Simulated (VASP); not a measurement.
# Which axis? Three views of YNi₂B₂C

YNi₂B₂C, tetragonal, space group I4/mmm (No. 139), a = 3.576 Å and c = 9.632 Å. This is the relaxed structure, by r²SCAN+U in VASP.

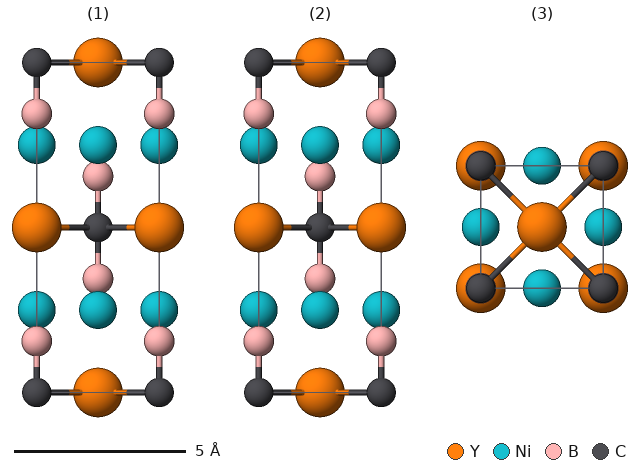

**Which panel looks down c?** Panel (3). Down c the outline of a tetragonal cell is a square, 3.58 Å on a side. The other two show rectangles of 3.58 by 9.63 Å.

Atoms that lie behind one another merge in such a view: the 33 balls drawn show at 21 places down a, 21 places down b and 9 places down c.

Cost of the run (VASP, cell relaxation, r2SCAN+U, spin-polarised, YNi2B2C, 6 atoms, k-mesh 8×8×8, cutoff 520 eV): 20 min of wall time on 8 MPI ranks of Intel Xeon 6975P-C (Granite Rapids), shared host.
